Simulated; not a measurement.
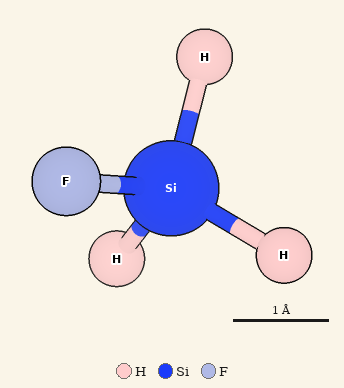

*The structure (ball-and-stick view, seen at a tilt).*

Bond lengths as drawn: F–Si 1.60 Å and H–Si 1.48 Å.

# Run report: SiH$_{3}$F, single-point calculation

- system: SiH$_{3}$F
- method: RKS B3LYP-D4/def2-TZVPP

The geometry comes from this level: PBE0-D4/def2-TZVP.

### Input file
```yaml
crystal:
  periodic: [false, false, false]
  atoms:
    - {symbol: H, position_ang: [-0.579746, 0.270088, 1.543076]}
    - {symbol: Si, position_ang: [-0.900172, 0.906346, 0.243756]}
    - {symbol: F, position_ang: [-1.307597, -0.242532, -0.792411]}
    - {symbol: H, position_ang: [0.282718, 1.619734, -0.292506]}
    - {symbol: H, position_ang: [-2.047365, 1.833343, 0.386329]}
basis:
  gaussian: {orbitals: def2-TZVPP}
hamiltonian: {xc: {name: B3LYP}, dispersion: d4}
```

Machine: 4 threads of Intel Xeon, 31 GiB of memory available, shared host.

Command:
```bash
dft run in.yaml --threads 4 --pin off --events-out ev --progress --plain --max-ram 9574MiB
```

### What the program printed
```
Functional definition: B3LYP
  name "B3LYP"
  cite "Stephens, Devlin, Chabalowski & Frisch, J. Phys. Chem. 98, 11623 (1994) doi:10.1021/j100096a001"
  cite "Becke, Phys. Rev. A 38, 3098 (1988) doi:10.1103/PhysRevA.38.3098"
  cite "Lee, Yang & Parr, Phys. Rev. B 37, 785 (1988) doi:10.1103/PhysRevB.37.785"
  cite "Vosko, Wilk & Nusair, Can. J. Phys. 58, 1200 (1980) doi:10.1139/p80-159"
  parameter a0 = 0.2
  parameter ax = 0.72
  parameter ac = 0.81
  exchange = (1 - a0 - ax)*slater_x + ax*b88_x + a0*exact_x
  correlation = (1 - ac)*vwn_rpa_c + ac*lyp_c
624 factors; their error is unknown
mean field evaluation 1: about -10645.4654 eV, gradient 3.3e1 eV
mean field evaluation 2: about -10643.0525 eV, gradient 5.5e1 eV
mean field evaluation 4: about -10646.9941 eV, gradient 5.8e-1 eV
mean field evaluation 8: about -10647.0114 eV, gradient 1.3e-1 eV
mean field -10647.01140410 eV, -391.2704522973 hartree, gradient 5.7e-5 eV, S^2 0.000000; 0 other end points of the search recorded, 0 dependent functions left out
reference -10647.01160207 eV, -391.2704595723 hartree; 13, 13 occupied and 102, 102 virtual orbitals, 624 factors
Total energy: -10647.08795845 eV, -391.2732656175 hartree
```

### Summary

- outcome: converged
- total energy: −10647.0880 eV
- mean-field energy: −10647.0116 eV
- dispersion energy: −0.0764 eV
- SCF solution under orbital rotations: stable
- peak memory: 0.39 GiB

Timing: the B3LYP-D4/def2-TZVPP run behind this (5 atoms in its input) took 0.3 s (wall time) on 4 threads of Intel Xeon 6975P-C. The machine was shared with other jobs. The program was a development build.
